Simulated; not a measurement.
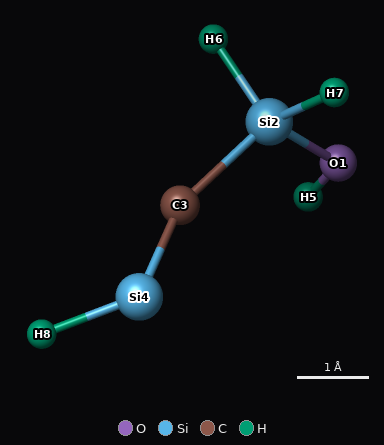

**Figure 1.** The structure (ball-and-stick view, seen at a tilt; atoms are numbered from 1 in the order of the input). Bond lengths as drawn: C–Si 1.64 to 1.82 Å, H–O 0.96 Å, H–Si 1.48 to 1.49 Å and O–Si 1.65 Å.

Single-point calculation of CH4OSi2

System: CH4OSi2, SMILES O[SiH2]C#[SiH].
Method: RKS wB97M-V/def2-TZVPP.

The geometry is a minimum found at another level. The geometry comes from this level: PBE0-D4/def2-TZVP.

The input
```yaml
crystal:
  periodic: [false, false, false]
  atoms:
    - {symbol: O, position_ang: [-0.852752, 1.173916, -1.460064]}
    - {symbol: Si, position_ang: [0.370559, 0.876535, -0.397784]}
    - {symbol: C, position_ang: [0.152768, -0.641035, 0.590227]}
    - {symbol: Si, position_ang: [0.151349, -2.256379, 0.879873]}
    - {symbol: H, position_ang: [-1.745370, 1.056501, -1.131619]}
    - {symbol: H, position_ang: [0.477997, 1.958944, 0.622545]}
    - {symbol: H, position_ang: [1.597443, 0.837624, -1.226809]}
    - {symbol: H, position_ang: [-0.151995, -3.006117, 2.123622]}
basis:
  gaussian: {orbitals: def2-TZVPP}
hamiltonian: {xc: {name: wB97M-V}}
```

Hardware: 2 threads of Arm Neoverse V1, 23 GiB of memory available, shared host.

Launch command:
```bash
dft run in.yaml --threads 2 --pin off --events-out ev --progress --plain --max-ram 4352MiB
```

Output
```
Functional definition: wB97M-V
  name "wB97M-V"
  cite "Mardirossian & Head-Gordon, J. Chem. Phys. 144, 214110 (2016) doi:10.1063/1.4952647"
  cite "Becke, J. Chem. Phys. 107, 8554 (1997) doi:10.1063/1.475007"
  cite "Vydrov & Van Voorhis, J. Chem. Phys. 133, 244103 (2010) doi:10.1063/1.3521275"
  # Of w^i u^j: cxij and so on, Table III.
  parameter omega = 0.3/bohr
  parameter cx = 0.15
  parameter cx01 = 1.007
  parameter cx10 = 0.259
  parameter css00 = 0.443
  parameter css04 = -1.437
  parameter css10 = -4.535
  parameter css20 = -3.390
  parameter css43 = 4.278
  parameter cos00 = 1.000
  parameter cos10 = 1.358
  parameter cos20 = 2.924
  parameter cos21 = -8.812
  parameter cos60 = -1.390
  parameter cos61 = 9.142
  parameter b = 6.0
  parameter c = 0.01
  gx(w, u) = 1 - cx + cx01*u + cx10*w
  gss(w, u) = css00 + css04*u^4 + css10*w + css20*w^2 + css43*w^4*u^3
  gos(w, u) = cos00 + cos10*w + (cos20 + cos21*u)*w^2 + (cos60 + cos61*u)*w^6
  exchange = spin_sum(e_x_unif_sr(omega)*gx(b97_w, b97_u_x)) + cx*exact_x_sr(omega) + exact_x_lr(omega)
  correlation = spin_sum(e_c_pw_mod_same_spin*gss(b97_w, b97_u_same))
      + integral(e_c_pw_mod_opposite_spin*gos(b97_w_opposite, b97_u_opposite)) + vv10(b, c)
1149 factors; their error is unknown
254 factors; integrals over basis functions are off by at most 2.2e-5 eV
mean field evaluation 1: about -18890.1459 eV, gradient 7.0e1 eV
mean field evaluation 2: about -18874.0050 eV, gradient 9.9e1 eV
mean field evaluation 4: about -18901.2120 eV, gradient 9.5e0 eV
mean field evaluation 8: about -18901.4130 eV, gradient 1.3e-1 eV
mean field evaluation 16: about -18901.4278 eV, gradient 6.7e-4 eV
mean field -18901.42782272 eV, -694.6146606370 hartree, gradient 7.2e-5 eV, S^2 0.000000; 0 other end points of the search recorded, 0 dependent functions left out
reference -18901.42787332 eV, -694.6146624964 hartree; 23, 23 occupied and 179, 179 virtual orbitals, 1149 factors
Total energy: -18901.42787332 eV, -694.6146624964 hartree
```

Results in brief

- outcome: converged
- total energy: −18901.4279 eV
- SCF solution under orbital rotations: stable
- wall time: 11 s (CPU time 21 s)
- peak memory: 0.44 GiB
